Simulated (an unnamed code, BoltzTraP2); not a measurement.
# Carriers in AgBr, part 2 of 4

How do electrons and holes move in AgBr? Find the band edges, their curvature and the transport coefficients against doping.

unnamed code; DFT PBEsol+D3(BJ), scalar-relativistic, plane waves, PAW.

So far, gap on the ground-state mesh (eV): step 2 (a first look on a coarse mesh) 0.393; step 3 (relaxing cell and atoms, k-mesh 6×6×4) 0.529; step 4 (relaxing cell and atoms, k-mesh 10×10×8, smearing width 0.02 eV) 0.518.

The database entry behind the starting cell lists a pressure of 9.0 GPa, so it need not match the best structure at ambient conditions.

**5. Tight relaxation**

The runs that follow take small differences, which need a base closer to rest than an ordinary relaxation gives.

input.yaml

```yaml
crystal:
  lattice:
    - [3.9454559984, 0.0, -0.0849985795]
    - [0.0, 3.923558885, 0.0]
    - [-0.8225381625, 0.0, 5.4624130947]
  atoms:
    - { symbol: Ag, position: [0.1486820177, 0.25, 0.1911130339] }
    - { symbol: Ag, position: [0.8513179823, 0.75, 0.8088869661] }
    - { symbol: Br, position: [0.3152621804, 0.25, 0.7230877069] }
    - { symbol: Br, position: [0.6847378196, 0.75, 0.2769122931] }
kpoints:
  mp_grid: { grid: [10, 10, 8] }
hamiltonian:
  xc: pbesol
  dispersion: d3bj
scf:
  occupations: { method: fixed }
output:
  forces: true
  stress: true
  eigenvalues: true
relax:
  adjacent_minimum: "off"
  f_tol: 0.001
  max_steps: 60
  cell: { stress_tol: 0.01 }
```

Command:

```sh
$ dft run input.yaml --threads 2 --pin off --max-ram 5120MiB --backend cpu --events-out ev --progress --plain --runs-dir out
```

Numbers of over 12 decimals in the logs are rounded to 6 here.

Output:

```text
[...]
Crystal: 4 atoms, lattice volume = 84.285 Å³
Basis set: ecut = 420 eV, 1661 PW (Γ), exchange–correlation on 54×54×80 points (8 copies of the dense FFT grid, shifted against one another)
Bands: 32, of which v1, the nominal top of the filled ones, is band 26 counted from 1 (25 counted from 0)
Symmetry: 4 space group operations
[...]
k-points: 252 of 800
[...]
--- Relaxed structure (4 steps of the walk, 4 accepted, 1 SCFs on fresh bases) ---
[...]
cell:  # Å, volume = 84.2787 Å³
    - [3.948350, 0.0, -0.085596]
    - [0.0, 3.921405, 0.0]
    - [-0.823996, 0.0, 5.461143]
  atoms:
    - { symbol: Ag, position: [0.148685, 0.250000, 0.191249] }
    - { symbol: Ag, position: [0.851315, 0.750000, 0.808751] }
    - { symbol: Br, position: [0.315314, 0.250000, 0.723148] }
    - { symbol: Br, position: [0.684686, 0.750000, 0.276852] }
[key lines of the parts left out:]
SCF converged after 5 iterations
Free energy (F): -20519.861472 eV
Fermi energy:    9.775888 eV
P = ⅓ Tr σ = -0.0033 GPa (-0.033 kbar)
```

Run time: 51 s. Hardware: 2 threads of Intel Xeon Platinum 8488C (Sapphire Rapids), shared host; peak memory 0.76 GiB; 1.7 min of CPU time.

Little changed from the start: no atom moved by 0.005 Å and no cell edge by 0.1 %.

This step gave:

| Quantity | Value |
| --- | --- |
| pressure | -0.003273 GPa |
| gap on the ground-state mesh | 0.5177 eV |
| direct gap on the ground-state mesh | 1.813 eV |

**6. Band mesh and path**

A mesh of 12×12×8 points at fixed density shows where the extrema lie and feeds the interpolation.

input.yaml

```yaml
crystal:
  lattice:
    - [3.9483504683, 0.0, -0.0855959333]
    - [0.0, 3.9214052361, 0.0]
    - [-0.8239959836, 0.0, 5.4611429104]
  atoms:
    - { symbol: Ag, position: [0.1486847856, 0.25, 0.1912493743] }
    - { symbol: Ag, position: [0.8513152144, 0.75, 0.8087506257] }
    - { symbol: Br, position: [0.3153138483, 0.25, 0.723148496] }
    - { symbol: Br, position: [0.6846861517, 0.75, 0.276851504] }
kpoints:
  mp_grid: { grid: [10, 10, 8] }
  band_path:
    path:
      - [0.0, 0.0, 0.0]
      - [0.0, 0.5, 0.0]
      - [0.0, 0.5, 0.5]
      - [0.0, 0.0, 0.5]
      - [0.0, 0.0, 0.0]
      - [-0.5, 0.0, 0.5]
      - [-0.5, 0.5, 0.5]
      - [0.0, 0.5, 0.0]
      - [-0.5, 0.5, 0.0]
      - [-0.5, 0.0, 0.0]
      - [0.0, 0.0, 0.0]
    npoints: 8
hamiltonian:
  xc: pbesol
  dispersion: d3bj
scf:
  occupations: { method: gaussian, width: 0.01 }
  n_extra_bands: 10
output:
  eigenvalues: true
  boltztrap: { nscf_kmesh: [12, 12, 8] }
checkpoint:
  read: start.run
  write: ck
  compress: false
  write_wavefunctions: false
  write_every: 100000
```

Output:

```text
Warning: checkpoint.read: basis.xc_grid differs: saved 2, current 1 (points along each axis for each point of the dense box; where the key is left out runs that use forces, runs that use the stress, dielectric runs by a finite field, finite-displacement phonons, runs of phonons.displacement_patterns under a GGA or a meta-GGA, phonons by method: dfpt, dielectric runs by the response, runs on support functions, runs on [...]
[...]
Crystal: 4 atoms, lattice volume = 84.279 Å³
Basis set: ecut = 420 eV, 1665 PW (Γ)
Bands: 36, of which v1, the nominal top of the filled ones, is band 26 counted from 1 (25 counted from 0)
Symmetry: 4 space group operations
[...]
k-points: 252 of 800
[...]
SCF iter   2: F=-20519.861503 eV  HF=-20519.861503 eV  |F-HF|=8.00e-11  |Δ(HF+E_count)|=   5.07e-8  Δρ=5.80e-7  dr2=1.33e-10  ethr=1.01e-12  ⟨swp⟩=7.5  Hψ=39624  notcnv=0
SCF 1 converged in 2 iterations: F = -20519.861503 eV  dr2 = 1.33e-10
[...]
NSCF: frozen V_eff on 81 k-points
[...]
SCF converged after 2 iterations
Free energy (F): -20519.861503 eV
[...]
Internal energy: -20519.861503 eV  (E = F + TS)
E sigma→0 (E₀):  -20519.861503 eV
Fermi energy:    10.034739 eV
[...]
--- Band table (eV; the first three rows and the last of 252) ---
  k-point 0: bands = [... 22 lower, 7.9251, 7.9346, 8.4261, 8.4802, 10.2936, 12.0930, 16.6269, 18.0064, ... 6 higher]
  k-point 1: bands = [... 22 lower, 7.8203, 7.9708, 8.4759, 8.4824, 10.6437, 12.2240, 16.6492, 17.8670, ... 6 higher]
  k-point 2: bands = [... 22 lower, 7.7016, 7.9410, 8.4907, 8.5026, 11.5036, 12.5592, 16.7090, 17.3329, ... 6 higher]
  k-point 251: bands = [... 22 lower, 7.6035, 7.6035, 8.4254, 8.4254, 13.2271, 13.2271, 16.7173, 16.7173, ... 6 higher]
```

The job ended after 20 s (2 threads; peak memory 0.73 GiB).

Electronic bands along the path, in eV, zero at the Fermi level of the run; v1 is the highest filled band, c1 the lowest empty one:

| point | v4 | v3 | v2 | v1 | c1 | c2 | c3 | c4 |
| --- | --- | --- | --- | --- | --- | --- | --- | --- |
| Γ | -2.11 | -2.10 | -1.61 | -1.55 | 0.26 | 2.06 | 6.59 | 7.97 |
| Z | -1.84 | -1.84 | -0.35 | -0.35 | 4.13 | 4.13 | 5.17 | 5.17 |
| D | -0.59 | -0.59 | -0.39 | -0.39 | 2.88 | 2.88 | 6.72 | 6.72 |
| B | -2.51 | -2.05 | -1.60 | -1.52 | 2.69 | 3.61 | 5.40 | 6.89 |
| Γ | -2.11 | -2.10 | -1.61 | -1.55 | 0.26 | 2.06 | 6.59 | 7.97 |
| A | -0.72 | -0.60 | -0.42 | -0.26 | 2.25 | 4.45 | 5.50 | 6.03 |
| E | -2.43 | -2.43 | -1.61 | -1.61 | 3.19 | 3.19 | 6.68 | 6.68 |
| Z | -1.84 | -1.84 | -0.35 | -0.35 | 4.13 | 4.13 | 5.17 | 5.17 |
| C2 | -2.52 | -2.52 | -1.64 | -1.64 | 1.57 | 1.57 | 5.92 | 5.92 |
| Y2 | -2.36 | -1.66 | -0.42 | -0.34 | 3.45 | 4.75 | 5.02 | 5.94 |
| Γ | -2.11 | -2.10 | -1.61 | -1.55 | 0.26 | 2.06 | 6.59 | 7.97 |

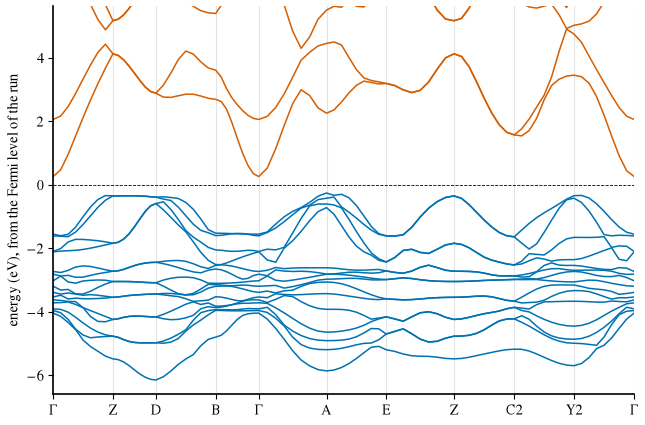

Electronic bands along the path; lines of filled and empty bands in two colours.

On this path the gap is indirect, 0.52 eV, with the valence top at A and the conduction bottom at Γ. The least direct gap is 1.81 eV.

**7. Search between mesh points**

An extremum need not lie on a mesh point. Small steps around each candidate give slope and curvature, and a Newton step moves towards the true extremum.

input.yaml, the sections that differ from step 6:

```yaml
kpoints:
  mp_grid: { grid: [10, 10, 8] }
output:
  eigenvalues: true
  eigenstates:
    kpoints:
      - [0.25, 0.166666667, 0.375]
      - [0.291952972, 0.166666667, 0.366244678]
      - [0.25, 0.208333333, 0.375]
      - [0.249090505, 0.166666667, 0.433027061]
      - [0.279665231, 0.196129449, 0.368809052]
      - [0.279665231, 0.137203884, 0.368809052]
      - [0.279022121, 0.166666667, 0.409840381]
      - [0.280308341, 0.166666667, 0.327777724]
      - [0.24935689, 0.196129449, 0.416031328]
      - [0.25064311, 0.196129449, 0.333968672]
      - [0.208047028, 0.166666667, 0.383755322]
      - [0.25, 0.125, 0.375]
      - [0.250909495, 0.166666667, 0.316972939]
      - [0.220334769, 0.137203884, 0.381190948]
      - [0.220334769, 0.196129449, 0.381190948]
      - [0.220977879, 0.166666667, 0.340159619]
      - [0.219691659, 0.166666667, 0.422222276]
      - [0.25064311, 0.137203884, 0.333968672]
      - [0.24935689, 0.137203884, 0.416031328]
# crystal, hamiltonian, scf, checkpoint: as in step 6
```

Output:

```text
[...]
Crystal: 4 atoms, lattice volume = 84.279 Å³
Basis set: ecut = 420 eV, 1665 PW (Γ)
Bands: 36, of which v1, the nominal top of the filled ones, is band 26 counted from 1 (25 counted from 0)
Symmetry: 4 space group operations
[...]
k-points: 252 of 800
[...]
SCF iter   2: F=-20519.861503 eV  HF=-20519.861503 eV  |F-HF|=8.00e-11  |Δ(HF+E_count)|=   5.07e-8  Δρ=5.80e-7  dr2=1.33e-10  ethr=1.01e-12  ⟨swp⟩=7.5  Hψ=39624  notcnv=0
SCF 1 converged in 2 iterations: F = -20519.861503 eV  dr2 = 1.33e-10
[...]
SCF converged after 2 iterations
Free energy (F): -20519.861503 eV
[...]
Internal energy: -20519.861503 eV  (E = F + TS)
E sigma→0 (E₀):  -20519.861503 eV
Fermi energy:    10.034739 eV
[...]
--- Band table (eV; the first three rows and the last of 252) ---
  k-point 0: bands = [... 22 lower, 7.9251, 7.9346, 8.4261, 8.4802, 10.2936, 12.0930, 16.6269, 18.0064, ... 6 higher]
  k-point 1: bands = [... 22 lower, 7.8203, 7.9708, 8.4759, 8.4824, 10.6437, 12.2240, 16.6492, 17.8670, ... 6 higher]
  k-point 2: bands = [... 22 lower, 7.7016, 7.9410, 8.4907, 8.5026, 11.5036, 12.5592, 16.7090, 17.3329, ... 6 higher]
  k-point 251: bands = [... 22 lower, 7.6035, 7.6035, 8.4254, 8.4254, 13.2271, 13.2271, 16.7173, 16.7173, ... 6 higher]
```

Wall time 9.1 s (2 threads); peak memory 0.74 GiB; 18 s of CPU time.

**8. Search between mesh points**

input.yaml, the sections that differ from step 7:

```yaml
output:
  eigenvalues: true
  eigenstates:
    kpoints:
      - [0.283092482, 0.125590591, 0.391839667]
      - [0.297076806, 0.125590591, 0.388921226]
      - [0.283092482, 0.13947948, 0.391839667]
      - [0.282789318, 0.125590591, 0.411182021]
      - [0.292980893, 0.135411519, 0.389776018]
      - [0.292980893, 0.115769663, 0.389776018]
      - [0.292766523, 0.125590591, 0.403453127]
      - [0.293195263, 0.125590591, 0.376098908]
      - [0.282878112, 0.135411519, 0.405516777]
      - [0.283306852, 0.135411519, 0.378162558]
      - [0.269108159, 0.125590591, 0.394758108]
      - [0.283092482, 0.111701702, 0.391839667]
      - [0.283395647, 0.125590591, 0.372497313]
      - [0.273204072, 0.115769663, 0.393903316]
      - [0.273204072, 0.135411519, 0.393903316]
      - [0.273418442, 0.125590591, 0.380226207]
      - [0.272989702, 0.125590591, 0.407580426]
      - [0.283306852, 0.115769663, 0.378162558]
      - [0.282878112, 0.115769663, 0.405516777]
# crystal, kpoints, hamiltonian, scf, checkpoint: as in step 7
```

Output:

```text
[...]
Crystal: 4 atoms, lattice volume = 84.279 Å³
Basis set: ecut = 420 eV, 1665 PW (Γ)
Bands: 36, of which v1, the nominal top of the filled ones, is band 26 counted from 1 (25 counted from 0)
Symmetry: 4 space group operations
[...]
k-points: 252 of 800
[...]
--- Band table (eV; the first three rows and the last of 252) ---
  k-point 0: bands = [... 22 lower, 7.9251, 7.9346, 8.4261, 8.4802, 10.2936, 12.0930, 16.6269, 18.0064, ... 6 higher]
  k-point 1: bands = [... 22 lower, 7.8203, 7.9708, 8.4759, 8.4824, 10.6437, 12.2240, 16.6492, 17.8670, ... 6 higher]
  k-point 2: bands = [... 22 lower, 7.7016, 7.9410, 8.4907, 8.5026, 11.5036, 12.5592, 16.7090, 17.3329, ... 6 higher]
  k-point 251: bands = [... 22 lower, 7.6035, 7.6035, 8.4254, 8.4254, 13.2271, 13.2271, 16.7173, 16.7173, ... 6 higher]
[key lines of the parts left out:]
SCF converged after 2 iterations
Free energy (F): -20519.861503 eV
Fermi energy:    10.034739 eV
```

Run time: 9.1 s. Hardware: 2 threads; peak memory 0.73 GiB.

**9. Effective masses**

The curvature is taken from levels at small steps around each extremum, in 13 directions and at two step lengths.

input.yaml, the sections that differ from step 8:

```yaml
output:
  eigenvalues: true
  eigenstates:
    kpoints:
      - [0.0, 0.0, 0.0]
      - [0.005027196, 0.0, -0.001049144]
      - [0.0, 0.004992888, 0.0]
      - [-0.000108984, 0.0, 0.006953343]
      - [0.003554764, 0.003530505, -0.000741857]
      - [0.003554764, -0.003530505, -0.000741857]
      - [0.003477701, 0.0, 0.004174899]
      - [0.003631828, 0.0, -0.005658613]
      [... 151 more points cut here ...]
# crystal, kpoints, hamiltonian, scf, checkpoint: as in step 8
```

Output:

```text
[...]
Crystal: 4 atoms, lattice volume = 84.279 Å³
Basis set: ecut = 420 eV, 1665 PW (Γ)
Bands: 36, of which v1, the nominal top of the filled ones, is band 26 counted from 1 (25 counted from 0)
Symmetry: 4 space group operations
[...]
k-points: 252 of 800
[...]
SCF iter   2: F=-20519.861503 eV  HF=-20519.861503 eV  |F-HF|=8.00e-11  |Δ(HF+E_count)|=   5.07e-8  Δρ=5.80e-7  dr2=1.33e-10  ethr=1.01e-12  ⟨swp⟩=7.5  Hψ=39624  notcnv=0
SCF 1 converged in 2 iterations: F = -20519.861503 eV  dr2 = 1.33e-10
[...]
SCF converged after 2 iterations
Free energy (F): -20519.861503 eV
[...]
Internal energy: -20519.861503 eV  (E = F + TS)
E sigma→0 (E₀):  -20519.861503 eV
Fermi energy:    10.034739 eV
[...]
--- Band table (eV; the first three rows and the last of 252) ---
  k-point 0: bands = [... 22 lower, 7.9251, 7.9346, 8.4261, 8.4802, 10.2936, 12.0930, 16.6269, 18.0064, ... 6 higher]
  k-point 1: bands = [... 22 lower, 7.8203, 7.9708, 8.4759, 8.4824, 10.6437, 12.2240, 16.6492, 17.8670, ... 6 higher]
  k-point 2: bands = [... 22 lower, 7.7016, 7.9410, 8.4907, 8.5026, 11.5036, 12.5592, 16.7090, 17.3329, ... 6 higher]
  k-point 251: bands = [... 22 lower, 7.6035, 7.6035, 8.4254, 8.4254, 13.2271, 13.2271, 16.7173, 16.7173, ... 6 higher]
```

Elapsed: 14 s, on 2 threads; peak memory 0.74 GiB.

Numbers from this step:

```
gap                             : 0.5177 eV
least direct gap at the extrema : 1.813 eV
```

Principal masses from central differences at 0.008 and 0.03 1/Å; none where several bands meet, where no mass tensor could be fitted or where the gap at the point is too small for a parabola. Band extrema:

```csv
band,point,k1,k2,k3,valleys in the zone,degeneracy,E - E_VBM (eV),direct gap there (eV),m1 (m_e),m2 (m_e),m3 (m_e),DOS mass of one valley (m_e),conductivity mass (m_e),non-parabolicity (1/eV)
conduction,Γ,0,0,0,1,1,0.5177,1.813,0.164,0.168,0.251,0.191,0.187,-
valence,A,-0.5,0,-0.5,1,1,0,2.513,0.284,0.452,14.6,1.23,0.517,-
valence,"(0.28,0.13,0.39)",0.2767,0.1306,0.3918,4,1,-0.0333,3.099,0.303,0.534,9.69,1.16,0.569,-
```

Cartesian directions of the cell. Directional masses, by row:

```
      band             point  branch from the edge  offset from the edge (eV)  m along 100 (m_e)  m along 010 (m_e)  m along 001 (m_e)  m along 110 (m_e)  m along 101 (m_e)  m along 011 (m_e)  m along 111 (m_e)
conduction                 Γ                     1                          0              0.192              0.164              0.212              0.177              0.249              0.185              0.213
   valence                 A                     1                          0              0.499              0.284               3.64              0.362               1.96              0.526              0.661
   valence  (0.28,0.13,0.39)                     1                          0              0.936              0.753              0.348              0.444              0.763              0.546              0.543
```

The refined gap is 0.518 eV, within a few meV of the value on the ground-state mesh.

[end of part 2 of 4]

[Launcher and loader lines and one remark on files are left out of these logs.]

[Logs are printed without paths, hosts, clocks, repeated set-up lines and the standing remarks that a program may print on its own settings, such as how far it seeks lower states.]

[Hosts, paths, dates, database ids (printed as entryN), source tags and the programs' standing remarks are cut or masked in the printed files.]
